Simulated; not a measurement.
# Where the states of CdSe lie

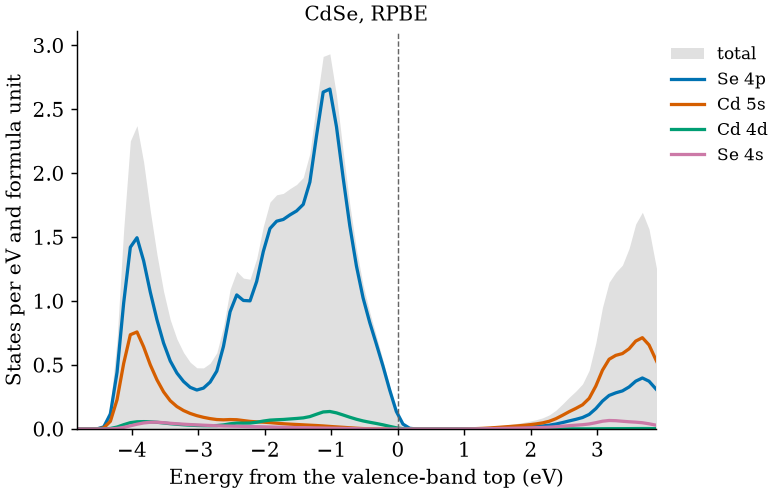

Cadmoselite (CdSe) (space group P6₃mc, No. 186), with a = 4.300 Å and c = 7.020 Å. An RPBE calculation by the program (a plane-wave cutoff of 420 eV and 6 × 6 × 4 k-points); the density of states was taken on 12 × 12 × 6 k-points. The curves are smoothed (Gaussian, σ = 0.1 eV). Zero is the top of the valence band. Much of the empty weight without a curve is what the projection leaves unassigned; the run counts them as Cd 5p, though other empty shells have a part in them.

The uppermost 1 eV of the filled states is nearly all Se 4p (91 %). A gap of 0.9 eV follows; the lowest empty states (up to 1.5 eV above the edge) are a mix of Cd 5s (55 %), Se 4p (26 %) and Se 4s (15 %). The highest peak of filled states in the plot, at about −1.0 eV, is almost purely Se 4p (90 %). The upper valence band spans 4.2 eV and holds 6 electrons per formula unit.

RPBE as a rule gives too small a gap.

Cost of the run (SCF, bands and DOS, RPBE, CdSe, 4 atoms, k-mesh 6×6×4, cutoff 420 eV, dense mesh 12×12×6): 32 s of wall time on 2 threads of Arm Neoverse V2, shared host.
